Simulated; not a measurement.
# Angle-resolved view of monolayer Nb2CS2, part 3 of 4

Aim: the bands that angle-resolved photoemission would see on monolayer Nb2CS2, and the vacuum level.

DFT, LDA, plane-wave PAW, default files, scalar-relativistic.

So far, work function, upper face (eV): step 3 (relaxation) 6.13.

## (4) Bands by layer

The main run: bands along the zone's path, the projected DOS and the planar potential.

File input.yaml:

```yaml
crystal:
  lattice:
    - [3.274, 0.0, 0.0]
    - [-1.637, 2.835367172, 0.0]
    - [0.0, 0.0, 20.2627666666]
  atoms:
    - { symbol: S, position: [0.3333333333, 0.6666666667, 0.6360542564] }
    - { symbol: Nb, position: [0.0, 0.0, 0.556823575] }
    - { symbol: C, position: [0.6666666667, 0.3333333333, 0.5] }
    - { symbol: Nb, position: [0.3333333333, 0.6666666667, 0.443176425] }
    - { symbol: S, position: [0.0, 0.0, 0.3639457436] }
kpoints:
  mp_grid: { grid: [12, 12, 1] }
scf:
  occupations: { method: fermi_dirac, width: 0.02 }
  n_extra_bands: 8
hamiltonian:
  xc: lda
  pseudopotentials: { kind: paw }
output:
  forces: true
  write_potential: true
  volumetric_format: []
  efg: { contact_densities: true }
  dos:
    projected: true
    de: 0.05
    e_range: [-30, 12]
    method: { smearing: { sigma: 0.12, scheme: gaussian } }
  eigenstates:
    kpoints:
      - [0.33333333, 0.33333333, 0.0]
      - [0.31666667, 0.31666667, 0.0]
      - [0.3, 0.3, 0.0]
      - [0.28333333, 0.28333333, 0.0]
      - [0.26666667, 0.26666667, 0.0]
      - [0.25, 0.25, 0.0]
      # [... 40 more points ...]
      - [0.36666667, 0.26666667, 0.0]
      - [0.35, 0.3, 0.0]
    e_range: [-8.0, 6.0]
    unfold:
      supercell_matrix: [[1, 0, 0], [0, 1, 0], [0, 0, 1]]
      layers:
        axis: 3
        edges: [0.172731, 0.447845, 0.474446, 0.525554, 0.552155, 0.827269]
```

Run with:

```sh
dft run input.yaml --threads 2 --pin off --max-ram 4096MiB --backend cpu --events-out ev --progress --plain --runs-dir out
```

Numbers of over 12 decimals in the logs are rounded to 6 here.

The program printed:

```text
[...]
Crystal: 5 atoms, lattice volume = 188.099 Å³
Basis set: ecut = 420 eV, 3763 PW (Γ)
Bands: 29, of which v1, the nominal top of the filled ones, is band 21 counted from 1 (20 counted from 0)
Symmetry: 12 space group operations
[...]
k-points: 19 of 144
[...]
SCF iter   1: F=—  HF=-10871.987664 eV  |F-HF|=—  |Δ(HF+E_count)|=         —  Δρ=4.35e-3  dr2=3.18e-2  ethr=1.77e-3  ⟨swp⟩=9.3  Hψ=3397  notcnv=0
[...]
SCF iter   8: F=-10871.984824 eV  HF=-10871.984824 eV  |F-HF|=6.51e-9  |Δ(HF+E_count)|=   1.25e-8  Δρ=1.72e-6  dr2=4.83e-9  ethr=2.38e-10  ⟨swp⟩=18.5  Hψ=4661  notcnv=0
SCF 1 converged in 8 iterations: F = -10871.984824 eV  dr2 = 4.83e-9
[...]
SCF converged after 8 iterations
Free energy (F): -10871.984824 eV
[...]
Internal energy: -10871.979092 eV  (E = F + TS)
E sigma→0 (E₀):  -10871.981958 eV
Entropy (-TS):   -0.005732 eV (-1.146 meV/atom)
Fermi energy:    1.729495 eV
[...]
--- Forces (eV/Å), atoms counted from 1 ---
  atom   1  S      0.00000000    -0.00000000     0.03070875
  atom   2  Nb     0.00000000     0.00000000     0.36055528
  atom   3  C     -0.00000000     0.00000000     0.00000000
  atom   4  Nb    -0.00000000    -0.00000000    -0.36055528
  atom   5  S     -0.00000000     0.00000000    -0.03070875
  max |Σ_I F_I| component: 3.70e-17 eV/Å
[...]
atom   1  S  V_zz =    -4.261009   η = 0.0000   by run symmetry: allowed
            electrostatic potential = -1627.793877 V   contact ρ = 19607.202379 e/Å³
  atom   2  Nb V_zz =    -3.552795   η = 0.0000   by run symmetry: allowed
            electrostatic potential = -6126.760992 V   contact ρ = 538573.242190 e/Å³
  atom   3  C  V_zz =    +0.274175   η = 0.0000   by run symmetry: allowed
            electrostatic potential = -408.531213 V   contact ρ = 853.077356 e/Å³
  atom   4  Nb V_zz =    -3.552795   η = 0.0000   by run symmetry: allowed
            electrostatic potential = -6126.760992 V   contact ρ = 538573.242190 e/Å³
  atom   5  S  V_zz =    -4.261009   η = 0.0000   by run symmetry: allowed
            electrostatic potential = -1627.793877 V   contact ρ = 19607.202379 e/Å³
--- Band table (eV; the first three rows and the last of 19) ---
  k-point 0: bands = [... 17 lower, -0.1183, 0.7678, 0.7678, 1.6850, 1.6850, 1.7003, 3.2550, 3.2550, ... 4 higher]
  k-point 1: bands = [... 17 lower, 0.0403, 0.3909, 0.4487, 1.2632, 1.9158, 2.1523, 3.2687, 3.4164, ... 4 higher]
  k-point 2: bands = [... 17 lower, -0.4364, 0.1770, 0.2086, 0.7398, 2.1058, 2.5353, 3.3991, 3.9522, ... 4 higher]
  k-point 18: bands = [... 17 lower, -1.6253, -1.4619, -1.4619, 2.4625, 2.4625, 2.4783, 4.3605, 4.3605, ... 4 higher]
```

Run time: 10 s. Hardware: 2 threads of Arm Neoverse V1, shared host; peak memory 0.52 GiB.

This step gave:

```yaml
free_energy: -10871.9848 eV
energy_at_zero_smearing: -10871.9820 eV
smearing_term_ts: 0.005732 eV
fermi_energy: 1.729 eV
share_of_occupied_states_in_no_projected_shell: 0.0081 of the occupied states in the window
dos_at_the_fermi_level: 2.299 states/eV/cell
work_function_upper_face: 5.837 eV
work_function_lower_face: 5.837 eV
```

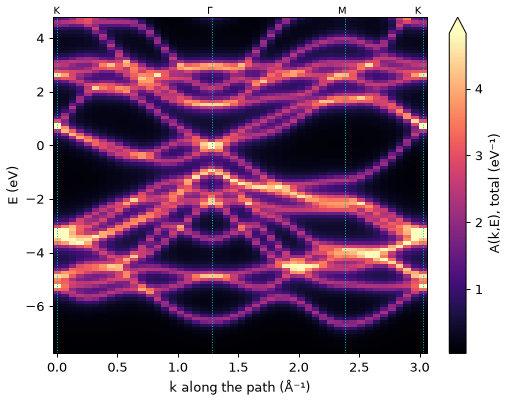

A(k,E), total over k along the path and E. Zero: Fermi level.

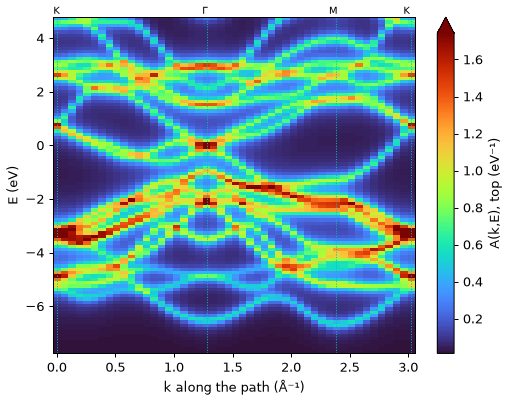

A(k,E), top over k along the path and E. Zero: Fermi level.

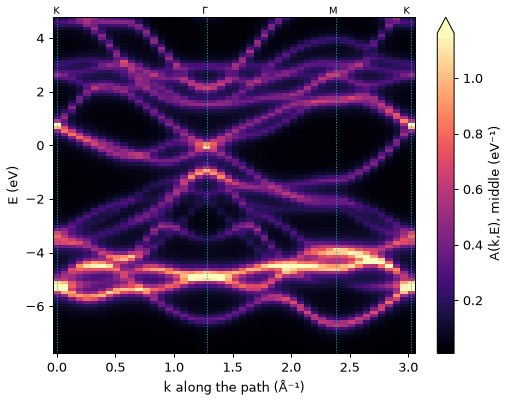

A(k,E), middle over k along the path and E. Zero: Fermi level.

Peaks of A(k,E) at the labelled points: for each region the eleven nearest the zero at most, each over 6 % of that point's highest, and the highest may be left out; weight and spread sum the levels within three half widths or 0.3 eV, so near peaks share levels. Peaks of the spectral function, the first 40 of 76 rows:

```csv
point,weight on,E (eV),A (1/eV),weight near the peak,rms spread of levels (eV)
K,total,-5.26,4.875,4,0.201
K,total,-4.88,4.533,4,0.201
K,total,-3.3,6.991,5,0.156
K,total,0.74,6.411,3,0.007
K,total,2.64,4.553,3,0.196
K,total,3.04,2.688,3,0.196
K,total,4.56,2.301,1,0
K,top,-5.24,1.05,1.239,0.184
K,top,-4.88,1.831,1.239,0.184
K,top,-3.26,2.803,1.855,0.134
K,top,0.74,1.79,0.836,0.008
K,top,2.64,1.479,0.995,0.198
K,top,3.04,0.919,0.995,0.198
K,top,4.56,0.758,0.332,0
K,middle,-5.26,2.041,1.013,0.096
K,middle,-3.6,0.696,0.586,0.146
K,middle,-3.36,0.831,0.586,0.146
K,middle,0.74,1.269,0.596,0.007
K,middle,2.64,0.478,0.297,0.189
K,middle,3.04,0.249,0.297,0.189
K,middle,4.56,0.261,0.112,0
Γ,total,-6.52,2.173,1,0
Γ,total,-4.88,4.317,2,0
Γ,total,-3.5,2.279,1,0
Γ,total,-2.12,4.895,3,0.128
Γ,total,-0.96,4.58,2,0
Γ,total,-0.04,6.568,3,0.007
Γ,total,1.52,4.492,2,0
Γ,total,2.14,2.548,1,0
Γ,total,2.94,4.395,2,0
Γ,top,-6.52,0.583,0.269,0
Γ,top,-4.88,0.758,0.344,0
Γ,top,-3.5,1.001,0.449,0
Γ,top,-2.12,1.997,1.216,0.127
Γ,top,-0.96,1.194,0.503,0
Γ,top,-0.04,2.458,1.13,0.007
Γ,top,1.52,1.421,0.634,0
Γ,top,2.14,0.658,0.242,0
Γ,top,2.94,1.631,0.749,0
Γ,middle,-6.52,0.355,0.16,0
```

The DOS has structure finer than the step of the table below, so its rows give means over 1 eV, whole bins alone (the curve runs from -15.6 to 4.53 eV). Peaks (eV: height): total -4.6: 7.13, -2.1: 5.09, 2.1: 5.42, 2.8: 7.16; Nb 4d -4.6: 2.91, 1.6: 3.56, 2.1: 3.99, 2.8: 5.05; S 3p -5.2: 1.87, -4.6: 2.06, -2.7: 2.66, -2.1: 3.19; C 2p -5.7: 0.938, -4.5: 1.96, 2.1: 0.493; S 3s -12.3: 3.69.

* holds the states left over by the projection beside any projected weight of its own. The DOS by E, zero at the Fermi level; means over each step; 7 of 8 lines; values in states/eV/cell:

```csv
E (eV),total,Nb 4d,S 3p,C 2p,S 3s,C 2s,Nb 5s
-15,0,0,0,0,0,0,0
-14,0.161,9.4e-4,0.00158,1.9e-4,0.0875,0.00537,0.0644
-13,1.90,0.163,0.0388,0.00959,1.34,0.0198,0.308
-12,1.94,0.323,0.0264,0.00320,1.49,0.0156,0.0575
-11,1.99,0.462,0.00909,0.00322,0.187,1.07,0.177
-10,0.0117,0.00221,4.1e-5,5.1e-6,0.00204,0.00664,2.9e-4
-9,0,0,0,0,0,0,0
-8,0,0,0,0,0,0,0
-7,0.156,0.0612,0.0332,0.0377,0.00288,3.4e-4,0.0187
-6,1.65,0.633,0.287,0.485,0.0623,0.00492,0.154
-5,4.00,1.49,1.30,0.949,0.0501,0.00930,0.138
-4,4.43,1.72,1.47,1.01,0.0701,0.0163,0.0296
-3,3.70,1.17,2.10,0.227,0.0803,0.0292,0.0282
-2,3.74,1.02,2.29,0.207,0.0861,0.0339,0.0292
-1,1.79,0.715,0.832,0.178,0.00895,0.00522,0.00839
0,1.45,0.796,0.501,0.119,0.00366,0.00310,0.00424
1,1.52,1.10,0.290,0.0845,0.00463,0.00496,0.00858
2,4.29,3.20,0.504,0.367,0.0389,0.00935,0.0528
3,4.39,3.04,0.882,0.254,0.0464,0.00180,0.0472
4,1.28,0.778,0.199,0.165,0.0284,0.0140,0.0223
```

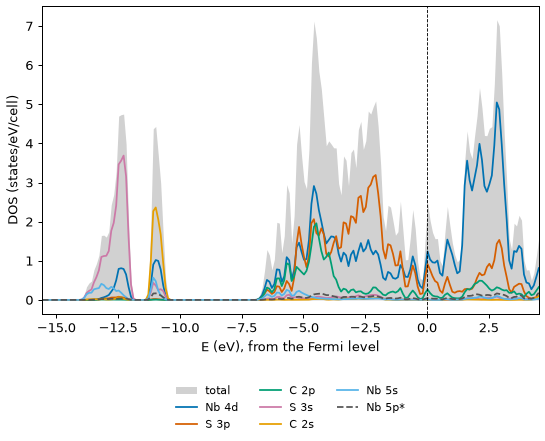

DOS against E.

This run's widths, added to any smearing of the DOS itself: Gaussian 0.15 eV, Lorentzian 0.05 eV plus 0.05 an eV of depth. The intensity by binding energy, zero at the Fermi level; values in % of the maximum within 13 eV:

```csv
binding energy (eV),100 eV,150 eV,1486.7 eV,5414.7 eV
0,13.8,16.6,19.3,7.20
2,90.7,90.7,78.9,33.2
4,67.3,72.1,76.8,30.6
6,22.6,24.8,30.2,15.1
8,1.97,2.02,2.58,1.75
10,6.61,6.32,7.87,6.08
12,33.7,33.5,63.3,63.4
14,6.79,6.49,12.5,13.6
```

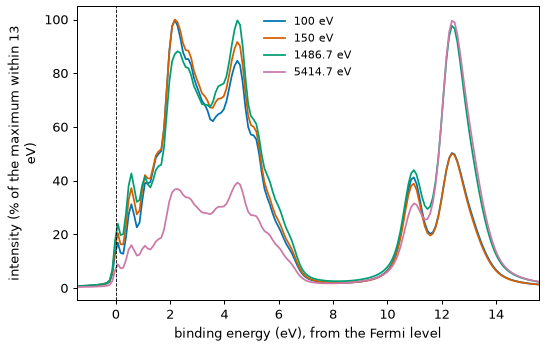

Intensity against binding energy.

Maxima picked by a test of local sharpness, so broad peaks and shoulders can be missing; peaks within 0.45 eV of a curve's cut are left out. Valence peaks, by row:

```csv
photon energy (eV),binding energy (eV),height (% of the maximum within 13 eV),main shell,its share (%)
100,12.4,50.45,S 3s,87.34
100,10.95,41.41,C 2s,73.6
100,4.5,84.81,S 3p,55.99
100,2.15,100,S 3p,83.81
100,1.1,39.82,S 3p,77.49
100,0.55,31.4,S 3p,70.44
100,0.05,17.32,S 3p,69.05
150,12.4,50.22,S 3s,80.29
150,10.95,39.06,C 2s,61.21
150,4.5,91.86,S 3p,44.9
150,2.2,100,S 3p,72.54
150,1.1,42.46,S 3p,63.11
150,0.55,37.46,S 3p,51.29
150,0.05,20.89,S 3p,49.73
1487,12.4,98,S 3s,83.73
1487,10.95,44.02,Nb 4d,33.91
1487,4.5,100,Nb 4d,72.73
1487,2.3,88.32,Nb 4d,50.11
1487,1.05,41.66,Nb 4d,64.28
1487,0.55,42.97,Nb 4d,73.65
1487,0.05,24.33,Nb 4d,75.2
5415,12.4,100,S 3s,91.61
5415,11,31.61,S 3s,48.4
5415,4.5,39.36,Nb 4d,64.68
5415,2.25,36.93,Nb 4d,40.79
5415,1.05,15.81,Nb 4d,59.28
5415,0.55,16.09,Nb 4d,68.86
5415,0.05,9.033,Nb 4d,70.89
```

The planar mean, electrostatic potential oscillates, so the rows of the table below give means over windows of 2 Å about each position, cut where the curve ends. Its maxima inside the range that stand out by 2 % of the span (Å: eV): 8.0: -5.66, 10.4: -9.78, 12.2: -5.66. Its minima: 7.6: -7.35, 9.0: -18.6, 11.3: -18.6, 12.7: -7.35.

From the Fermi level. The planar mean, electrostatic potential by z; means over each step:

```csv
z (Å),"planar mean, electrostatic potential (eV)"
0,5.84
2,5.84
4,5.83
6,3.64
8,-9.32
10,-12.3
12,-10.9
14,2.10
16,5.83
18,5.84
20,5.84
```

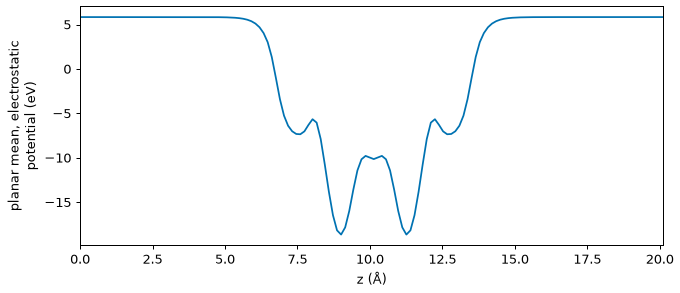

Planar mean, electrostatic potential against z.

The intensity has structure finer than the step of the table below, so its rows give means over 2 eV, whole bins alone (the curve runs from -15.6 to 1.43 eV). Peaks (eV: height): S K-beta -2.4: 100.0; S K-beta, E along x -2.5: 90.7; S K-beta, E along y -2.5: 90.7; S K-beta, E along z -2.3: 119; S L2,3 -12.5: 99.7.

Shapes are the site's partial DOS without matrix elements, which overweights lines from ligand s bands. Intensity against emission energy less the core level's binding energy, zero at the Fermi level; means over each step; 7 of 10 lines; values in % of the unpolarised maximum:

```csv
emission energy less the core level's binding energy (eV),S K-beta,"S K-beta, E along x","S K-beta, E along y","S K-beta, E along z","S L2,3",Nb L-beta2,C K
-14,0.908,0.895,0.895,0.934,22.4,8.02,0.337
-12,1.62,1.49,1.49,1.87,60.3,18.2,0.587
-10,1.47,1.47,1.47,1.46,6.82,14.9,0.578
-8,3.48,3.65,3.65,3.14,1.29,16.6,1.99
-6,23.8,26.4,26.4,18.7,3.20,54.8,35.8
-4,68.5,67.9,67.9,69.7,4.24,95.1,65.6
-2,80.8,73.1,73.1,96.0,4.28,72.3,18.4
0,18.6,17.3,17.3,20.0,0.422,33.5,6.16
```

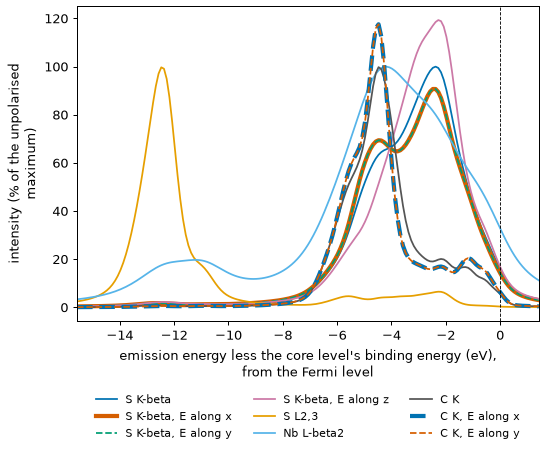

Intensity against emission energy less the core level's binding energy.

Table of broadened DOS, unweighted empty DOS by E, zero at the Fermi level; read off at these points:

```csv
E (eV),"broadened DOS, unweighted empty DOS (states/eV/cell)"
-0.50,0.0281
0.00,0.982
0.50,1.45
1.00,1.56
1.50,2.73
2.00,4.42
2.50,4.79
2.88,5.56
3.00,5.11
3.50,2.05
```

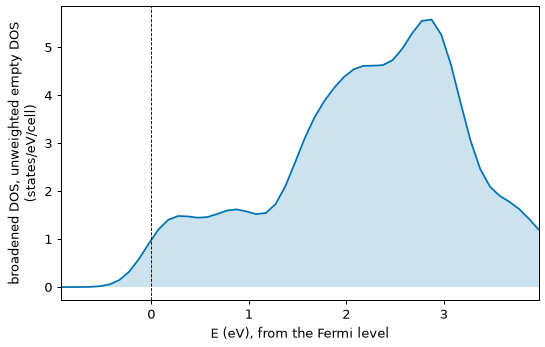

Broadened DOS, unweighted empty DOS, plotted against E.

Recipe: projected DOS times atomic cross section and asymmetry factor (unpolarised light, 45° from the beam), occupied states only, Fermi edge at 300 K, a Lorentzian width of 0.05 eV growing by 0.05 eV per eV of binding energy, and a resolution of 0.15 eV. Each atom is damped by exp[−depth/(λ cos θ)], θ = 30° from the normal, λ from the universal curve. Curves are cut 10 eV under the photon energy, above any shell that the free atom's threshold puts out of reach, or at the lower edge of the window: 15.6 eV at 100 eV, 15.6 eV at 150 eV, 15.6 eV at 1486.7 eV and 15.6 eV at 5414.7 eV. A star in tables and legends marks shells that hold the states left over by the projection (0.8 % of the filled ones), a stand-in for orbitals that the files don't project on. Matrix elements of the solid and inelastic losses aren't modelled, nor non-dipole terms, which matter above 3 keV.

Share of each shell in the spectrum's area (%), by photon energy:

```csv
shell,100 eV,150 eV,1486.7 eV,5414.7 eV
S 3s,17.8,15.7,27.3,50.8
S 3p,52.9,44.3,20.2,12.7
Nb 5s,0.5,0.5,1.6,5.6
Nb 4d,10.2,28.1,47.1,27.4
C 2s,8.2,6.2,3.0,2.8
C 2p,10.2,5.1,0.3,0.1
```

Cross sections used, in Mb an electron:

```csv
shell,100 eV,150 eV,1486.7 eV,5414.7 eV
S 3s,0.12,0.067,9.8e-4,4.3e-5
S 3p,0.13,0.071,2.5e-4,3.5e-6
Nb 5s,0.014,0.0080,2.0e-4,1.6e-5
Nb 4d,0.023,0.044,6.5e-4,8.3e-6
C 2s,0.18,0.084,3.1e-4,6.8e-6
C 2p,0.079,0.024,9.8e-6,5.9e-8
```

Regions along c: top from 11.2 to 16.8 Å, middle from 9.6 to 10.6 Å. The top region's edge passes close to a layer, so the weights are only a guide.

States with weight above 0.08 nearest the zero at K of the zone, within the window kept, -6.7 to 4.8 eV (levels that the program groups as degenerate share a row):

```csv
E (eV),"weight, total","weight, top","weight, middle"
-4.92,1.00,0.44,0.03
-4.82,1.00,0.43,0.03
-3.62,1.00,0.20,0.23
-3.35,2.00,0.78,0.30
-3.19,2.00,0.87,0.05
0.73,2.00,0.51,0.47
0.75,1.00,0.33,0.13
2.63,2.00,0.65,0.21
3.05,1.00,0.35,0.09
4.55,1.00,0.33,0.11
```

States with weight above 0.08 nearest the zero at Γ of the zone, within the window kept, -6.7 to 4.8 eV (levels that the program groups as degenerate share a row):

```csv
E (eV),"weight, total","weight, top","weight, middle"
-4.88,2.00,0.34,0.81
-3.50,1.00,0.45,0.07
-2.12,2.00,0.83,0.04
-1.85,1.00,0.39,0.11
-0.96,2.00,0.50,0.45
-0.04,2.00,0.82,0.29
-0.03,1.00,0.31,0.23
1.53,2.00,0.63,0.20
2.15,1.00,0.24,0.29
2.95,2.00,0.75,0.13
```

States with weight above 0.08 nearest the zero at M of the zone, within the window kept, -6.7 to 4.8 eV (levels that the program groups as degenerate share a row):

```csv
E (eV),"weight, total","weight, top","weight, middle"
-3.86,1.00,0.34,0.14
-2.37,1.00,0.45,0.03
-2.19,1.00,0.39,0.10
-1.99,1.00,0.39,0.11
-1.29,1.00,0.38,0.17
1.64,1.00,0.31,0.21
1.80,1.00,0.28,0.11
2.56,1.00,0.32,0.04
2.66,1.00,0.24,0.24
3.05,1.00,0.31,0.13
```

The largest force component on a free atom is 0.361 eV/Å. The relaxation held a dispersion term that this run leaves out, so the two needn't agree; the term doesn't enter the levels. The work function differs by 0.30 eV from that of the relaxation's coarser mesh, a measure of the mesh error. At the Fermi level the DOS is 2.30 states/eV a cell, and on the broadened curves Nb 4d holds 50 % of the total there.

[end of part 3 of 4]

[Logs are printed without paths, hosts, clocks, repeated set-up lines and the standing remarks that a program may print on its own settings, such as how far it seeks lower states.]

[Hosts, paths, dates, database ids (printed as entryN), source tags and the programs' standing remarks are cut or masked in the printed files.]

[Maps of the electrostatic potential energy from the program leave out the sawtooth potential of an applied field or a dipole correction, so their vacuum need not be flat; work functions include it.]
